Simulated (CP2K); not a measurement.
# C3H8 (propane) at wB97X/def2-SVP

Aim: the energy change on altering one bond length of C3H8 (propane) at wB97X/def2-SVP, from 2 runs. 

The calculation is run with CP2K 2026.2.

1 further run of the same task is left out (set aside as unsound or not needed).

**What was measured.**

NIST CCCBDB quotes, for the gas: dipole moment 0.08 D.

The runs below are set against these values where they give the same quantity.

## 1. Starting point

The species is C3H8 (11 atoms), meant as a singlet with charge 0. SMILES: `CCC`. The shape is that of a PBE0-D4/def2-TZVP optimisation.

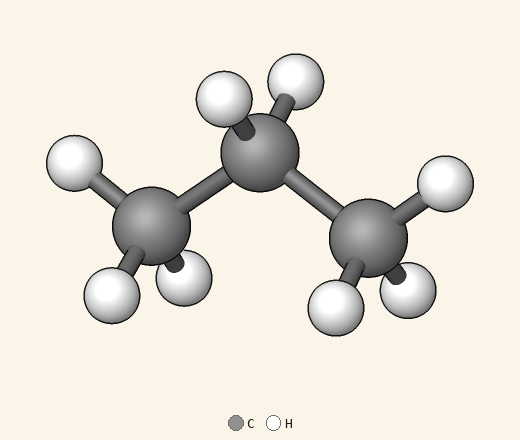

The structure, seen from a chosen angle (carbon grey, hydrogen white).

## 2. The energy at wB97X/def2-SVP

File molecule.xyz:

```xyz
11

C     -0.832500     0.724300    -0.658500
C     -0.124000     0.185100     0.572600
C      0.924300    -0.861400     0.234500
H     -1.340400    -0.077400    -1.202300
H     -0.122300     1.189000    -1.348600
H     -1.581700     1.475200    -0.396800
H      0.347000     1.012100     1.114700
H     -0.861000    -0.244700     1.259400
H      1.423000    -1.237800     1.130800
H      1.692700    -0.448800    -0.425700
H      0.475000    -1.715700    -0.280200
```

File gas.inp:

```
&GLOBAL
  PROJECT_NAME gas
  RUN_TYPE ENERGY
  PRINT_LEVEL MEDIUM
&END GLOBAL

&FORCE_EVAL
  METHOD QS
  &DFT
    BASIS_SET_FILE_NAME ./def2_svp.basis
    POTENTIAL_FILE_NAME POTENTIAL
    CHARGE 0
    MULTIPLICITY 1
    # Quickstep
    &QS
      METHOD GAPW
      EPS_DEFAULT 1.0E-10
    &END QS
    &MGRID
      CUTOFF 280
      REL_CUTOFF 50
      NGRIDS 4
    &END MGRID
    &POISSON
      PERIODIC NONE
      POISSON_SOLVER MULTIPOLE
    &END POISSON
    # self-consistent field
    &SCF
      SCF_GUESS ATOMIC
      EPS_SCF 1.0E-07
      MAX_SCF 150
      ADDED_MOS 3
      &DIAGONALIZATION
        ALGORITHM STANDARD
      &END DIAGONALIZATION
      &MIXING
        METHOD DIRECT_P_MIXING
        ALPHA 0.4
      &END MIXING
    &END SCF
    # functional
    &XC
      &XC_FUNCTIONAL
        &HYB_GGA_XC_WB97X
        &END HYB_GGA_XC_WB97X
      &END XC_FUNCTIONAL
      # exact exchange
      &HF
        FRACTION 1.0
        &SCREENING
          EPS_SCHWARZ 1.0E-10
          SCREEN_ON_INITIAL_P F
        &END SCREENING
        &INTERACTION_POTENTIAL
          POTENTIAL_TYPE MIX_CL
          SCALE_COULOMB 0.157706
          SCALE_LONGRANGE 0.842294
          OMEGA 0.3
        &END INTERACTION_POTENTIAL
        &MEMORY
          MAX_MEMORY 1050
        &END MEMORY
      &END HF
    &END XC
    &PRINT
      &MOMENTS
        PERIODIC F
        REFERENCE COM
        MAX_MOMENT 1
      &END MOMENTS
      &MO ON
        ENERGIES T
        OCCUPATION_NUMBERS T
        NDIGITS 6
        &EACH
          QS_SCF 0
        &END EACH
        ADD_LAST NUMERIC
      &END MO
      &LOWDIN ON
      &END LOWDIN
      &HIRSHFELD OFF
      &END HIRSHFELD
      &MO_MOLDEN ON
        NDIGITS 8
      &END MO_MOLDEN
    &END PRINT
  &END DFT
  &SUBSYS
    &CELL
      ABC [angstrom] 10.3 10.2 9.6
      PERIODIC NONE
    &END CELL
    &TOPOLOGY
      COORD_FILE_NAME molecule.xyz
      COORD_FILE_FORMAT XYZ
      &CENTER_COORDINATES
      &END CENTER_COORDINATES
    &END TOPOLOGY
    &KIND C
      BASIS_SET def2-SVP
      POTENTIAL ALL
      LEBEDEV_GRID 194
      RADIAL_GRID 100
    &END KIND
    &KIND H
      BASIS_SET def2-SVP
      POTENTIAL ALL
      LEBEDEV_GRID 194
      RADIAL_GRID 100
    &END KIND
  &END SUBSYS
&END FORCE_EVAL
```

On the command line:

```bash
OMP_NUM_THREADS=1 cp2k.psmp -i gas.inp -o gas.out
```

Log:

```text
CP2K| version string:                                       CP2K version 2026.2
[...]
 GLOBAL| Method name                                                        CP2K
[...]
 GLOBAL| Run type                                                         ENERGY
[...]
 DFT| Spin restricted Kohn-Sham (RKS) calculation                            RKS
 DFT| Multiplicity                                                             1
[...]
 DFT| Charge                                                                   0
[...]
 FUNCTIONAL| HYB_GGA_XC_WB97X:
[...]
 QS| Method:                                                                GAPW
[...]
 QS| Density cutoff [a.u.]:                                                140.0
[...]
 QS| Relative density cutoff [a.u.]:                                        25.0
[...]
                             - Atoms:                                         11
[...]
                             - Spherical basis functions:                     82
[...]
 Number of electrons:                                                         26
[...]
     1 P_Mix/Diag. 0.40E+00    2.7     0.52260425      -119.8951863738 -1.20E+02
[...]
    15 DIIS/Diag.  0.13E-07    1.1     5.6526E-09      -119.0201180347  5.68E-14
  *** SCF run converged in    15 steps ***
[...]
  Overlap energy of the core charge distribution:               0.00000649823934
  Self energy of the core charge distribution:                -98.62203152810876
  Core Hamiltonian energy:                                    -17.81445410063441
  Hartree energy:                                              40.10003905091798
  Exchange-correlation energy:                                 -4.97863705464937
  Hartree-Fock Exchange energy:                                -6.29529924211201
[...]
                     Mulliken Population Analysis
 #  Atom  Element  Kind  Atomic population                           Net charge
       1     C        1          6.048602                             -0.048602
       2     C        1          6.086901                             -0.086901
       3     C        1          6.048685                             -0.048685
       4     H        2          0.978607                              0.021393
       5     H        2          0.978596                              0.021404
       6     H        2          0.972005                              0.027995
       7     H        2          0.978711                              0.021289
       8     H        2          0.978712                              0.021288
       9     H        2          0.971935                              0.028065
      10     H        2          0.978616                              0.021384
      11     H        2          0.978629                              0.021371
 # Total charge                             26.000000                  0.000000
[...]
  Dipole moment [Debye]
    X= -0.1156009E-01 Y=  0.1723642E-01 Z=  0.5309592E-01  Total=      0.0570080
 ENERGY| Total FORCE_EVAL ( QS ) energy [hartree]           -119.020118034734352
[...]
```

Run time: 20 s. Hardware: 1 thread of Arm Neoverse V1, shared host; peak memory 0.6 GiB.

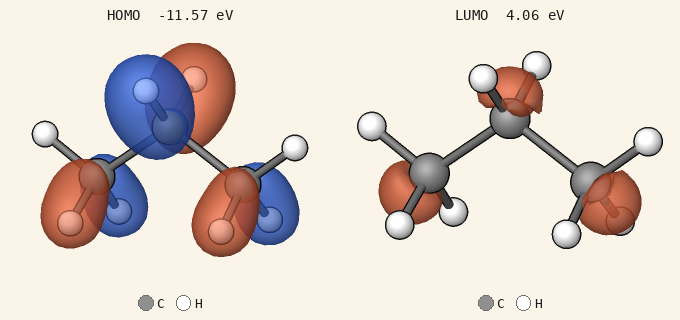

Frontier orbitals of this run, surfaces at ±0.2 Å^-3/2.

## 3. The distorted shape at the same level

File molecule.inp:

```
&GLOBAL
   PROJECT molecule
   RUN_TYPE ENERGY
   PRINT_LEVEL MEDIUM
&END GLOBAL

&FORCE_EVAL
   METHOD Quickstep
   &DFT
      BASIS_SET_FILE_NAME ./def2_svp.basis
      POTENTIAL_FILE_NAME POTENTIAL
      CHARGE 0
      MULTIPLICITY 1
      &QS
         METHOD GAPW
         EPS_DEFAULT 1.0E-10
      &END QS
      &MGRID
         CUTOFF 280
         REL_CUTOFF 50
         NGRIDS 4
      &END MGRID
      &POISSON
         PERIODIC NONE
         POISSON_SOLVER MULTIPOLE
      &END POISSON
      &SCF
         SCF_GUESS ATOMIC
         EPS_SCF 1.0E-06
         MAX_SCF 50
         &OT ON
            MINIMIZER DIIS
            PRECONDITIONER FULL_SINGLE_INVERSE
         &END OT
         &OUTER_SCF
            EPS_SCF 1.0E-06
            MAX_SCF 8
         &END OUTER_SCF
      &END SCF
      &XC
         &XC_FUNCTIONAL
            &HYB_GGA_XC_WB97X
            &END HYB_GGA_XC_WB97X
         &END XC_FUNCTIONAL
         &HF
            FRACTION 1.0
            &SCREENING
               EPS_SCHWARZ 1.0E-10
               SCREEN_ON_INITIAL_P F
            &END SCREENING
            &INTERACTION_POTENTIAL
               POTENTIAL_TYPE MIX_CL
               SCALE_COULOMB 0.157706
               SCALE_LONGRANGE 0.842294
               OMEGA 0.3
            &END INTERACTION_POTENTIAL
            &MEMORY
               MAX_MEMORY 1050
            &END MEMORY
         &END HF
      &END XC
      &PRINT
         &MOMENTS
            PERIODIC F
            REFERENCE COM
            MAX_MOMENT 1
         &END MOMENTS
         &MO_CUBES
            NLUMO 5
            NHOMO -1
            WRITE_CUBE F
         &END MO_CUBES
         &LOWDIN ON
         &END LOWDIN
         &HIRSHFELD OFF
         &END HIRSHFELD
      &END PRINT
   &END DFT
   &SUBSYS
      &CELL
         ABC [angstrom] 10.9 10.8 9.6
         PERIODIC NONE
      &END CELL
      &COORD
         UNIT bohr
         C     -0.4405292     0.2334908    -1.6400328
         C      0.8983418    -0.7854495     0.6864090
         C      2.8793417    -2.7630479     0.0474926
         H     -1.4003211    -1.2815027    -2.6676659
         H      0.9015543     1.1116465    -2.9441328
         H     -2.9889798     2.7877240    -0.7498433
         H      1.7884028     0.7773540     1.7108295
         H     -0.4943864    -1.5976538     1.9842729
         H      3.8217481    -3.4743408     1.7412541
         H      4.3314072    -1.9833469    -1.2001046
         H      2.0302877    -4.3774410    -0.9251494
      &END COORD
      &TOPOLOGY
         &CENTER_COORDINATES
         &END CENTER_COORDINATES
      &END TOPOLOGY
      &KIND C
         BASIS_SET def2-SVP
         POTENTIAL ALL
         LEBEDEV_GRID 194
         RADIAL_GRID 100
      &END KIND
      &KIND H
         BASIS_SET def2-SVP
         POTENTIAL ALL
         LEBEDEV_GRID 194
         RADIAL_GRID 100
      &END KIND
   &END SUBSYS
&END FORCE_EVAL
```

On the command line:

```bash
OMP_NUM_THREADS=1 cp2k.psmp -i molecule.inp -o molecule.out
```

Log, shortened:

```text
CP2K| version string:                                       CP2K version 2026.2
[...]
 GLOBAL| Method name                                                        CP2K
[...]
 GLOBAL| Run type                                                         ENERGY
[...]
 DFT| Spin restricted Kohn-Sham (RKS) calculation                            RKS
 DFT| Multiplicity                                                             1
[...]
 DFT| Charge                                                                   0
[...]
 FUNCTIONAL| HYB_GGA_XC_WB97X:
[...]
 QS| Method:                                                                GAPW
[...]
 QS| Density cutoff [a.u.]:                                                140.0
[...]
 QS| Relative density cutoff [a.u.]:                                        25.0
[...]
                             - Atoms:                                         11
[...]
                             - Spherical basis functions:                     82
[...]
 Number of electrons:                                                         26
[...]
     1 OT DIIS     0.80E-01    2.9     0.46290337      -113.3053623379 -1.13E+02
[...]
    15 OT DIIS     0.80E-01    1.3     0.00000090      -118.8894189203 -5.26E-11
  *** SCF run converged in    15 steps ***
[...]
  Overlap energy of the core charge distribution:               0.00000567638338
  Self energy of the core charge distribution:                -98.62203152810876
  Core Hamiltonian energy:                                    -18.19222017319325
  Hartree energy:                                              40.44498919071602
  Exchange-correlation energy:                                 -4.84483530496983
  Hartree-Fock Exchange energy:                                -6.24043335713724
[...]
                     Mulliken Population Analysis
 #  Atom  Element  Kind  Atomic population                           Net charge
       1     C        1          6.084444                             -0.084444
       2     C        1          6.065034                             -0.065034
       3     C        1          6.066046                             -0.066046
       4     H        2          0.951069                              0.048931
[...]
  Dipole moment [Debye]
    X=  0.9953880E+00 Y= -0.9588621E+00 Z= -0.1359633E-01  Total=      1.3821717
[...]
 HOMO - LUMO gap [eV] :   10.721945
 ENERGY| Total FORCE_EVAL ( QS ) energy [hartree]           -118.889418920275716
[...]
```

Run time: 88 s. Hardware: 1 thread of Arm Neoverse V1, shared host; peak memory 0.69 GiB.

## 4. Outcome

At wB97X/def2-SVP:

| quantity | value |
| --- | --- |
| first shape: total energy | -119.02012 Eh |
| first shape: dipole moment | 0.06 D |
| first shape: HOMO energy | -11.57 eV |
| first shape: LUMO energy | 4.06 eV |
| first shape: HOMO–LUMO gap | 15.63 eV |
| distorted shape: total energy | -118.88942 Eh |
| distorted shape: dipole moment | 1.38 D |
| distorted shape: HOMO energy | -9.89 eV |
| distorted shape: LUMO energy | 0.83 eV |
| distorted shape: HOMO–LUMO gap | 10.72 eV |
| energy change with the C1–H6 bond stretched from 1.093 to 1.967 Å | 3.557 eV |

With the C1–H6 bond stretched from 1.093 to 1.967 Å the energy rises by 3.56 eV (82 kcal/mol). The first shape isn't relaxed at this level, so the change isn't measured from a minimum. A restricted reference can't describe the breaking bond well at this length. Experiment gives 0.08 D for the dipole moment (NIST CCCBDB), so the computed value is 0.02 D (29 %) too low.
